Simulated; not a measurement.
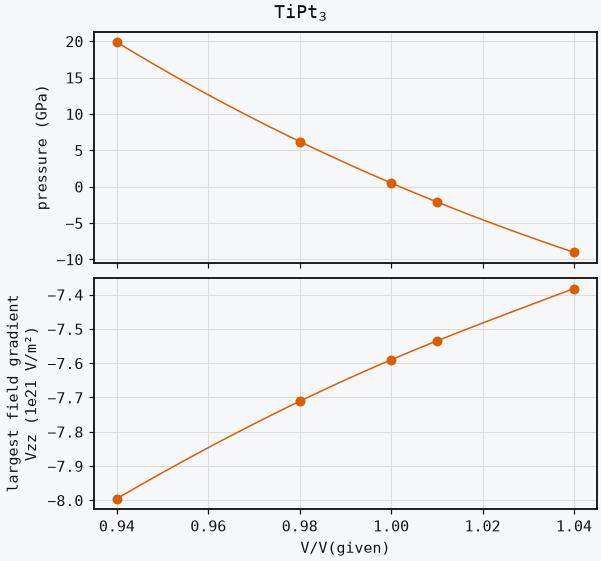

Figure. Pressure and largest field gradient Vzz against V/V(given) for TiPt₃, space group Pm-3m (No. 221).

V(given) is 14.80 Å³/atom.

The pressure falls from 19.9 GPa at V/V(given) 0.94 to −9.0 GPa at 1.04, and changes sign near 1.00. The largest field gradient Vzz rises from −7.995 1e21 V/m² at V/V(given) 0.94 to −7.382 1e21 V/m² at 1.04. The volume at zero pressure from a fit of the pressures is 14.8 Å³/atom. The bulk modulus from that fit is 267 GPa.

How it was computed, with an electronic-structure code: periodic Kohn-Sham DFT of a crystal at fixed atoms, scaled to the stated factor times the given cell; pressure positive in compression. Level: PBEsol.

- method: all-electron PAW
- relativity: scalar
- k mesh: 9×9×9
- occupations: Fermi–Dirac
- smearing width: 0.05 eV
- nucleus: Gaussian

Cell as given: a = 3.897 Å, b = 3.897 Å, c = 3.897 Å, α = 90.00°, β = 90.00°, γ = 90.00°; 4 atoms.

Keep in mind: field gradient without spin-orbit coupling on heavy atoms; no gap: field gradients move with the k mesh; no spin-orbit coupling on heavy atoms.

Cost: 5 timed runs behind this (inputs of 4 atoms) took 12 to 27 s of wall time each (median 13 s), on one thread of Intel Xeon 6975P-C (Granite Rapids). Launch command: `dft run input.yaml --threads 1 --pin off --max-ram 4096MiB --backend cpu --events-out ev --progress --plain --runs-dir out`. The hosts were shared with other jobs. The program was a development build.
